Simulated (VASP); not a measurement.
# The crystal structure of WB

WB, tetragonal, space group I4₁/amd (No. 141), a = 3.118 Å and c = 16.851 Å. This is the relaxed structure, by PBEsol in VASP.

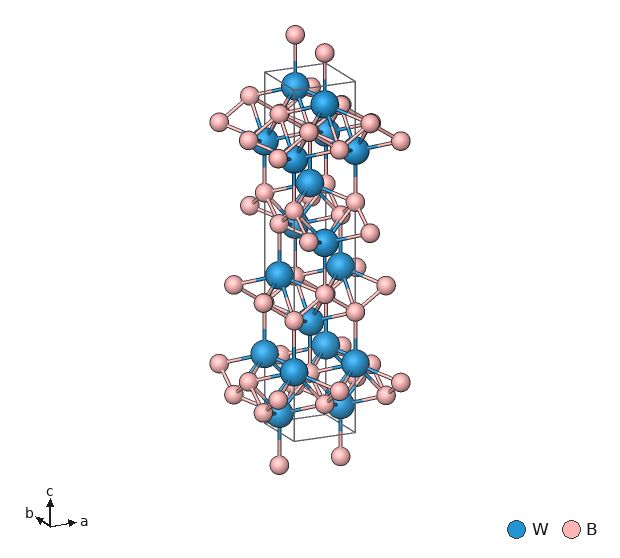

Thin lines mark the conventional cell. Atoms beyond the cell are drawn where they complete the neighbours of those inside.

## Read from the plot

1. How many B atoms surround each W, and how far away?
2. And seen from B: to which atoms is it bound?

## Answers

1. Seven B, six at 2.31–2.34 Å and one at 2.47 Å.
2. To two B and seven W.

Measured cost: 4.4 min on 8 MPI ranks of Intel Xeon 6975P-C (Granite Rapids), shared host (VASP, relaxation (driven by ASE), PBEsol, BW, 8 atoms, k-mesh 10×10×10, cutoff 420 eV).
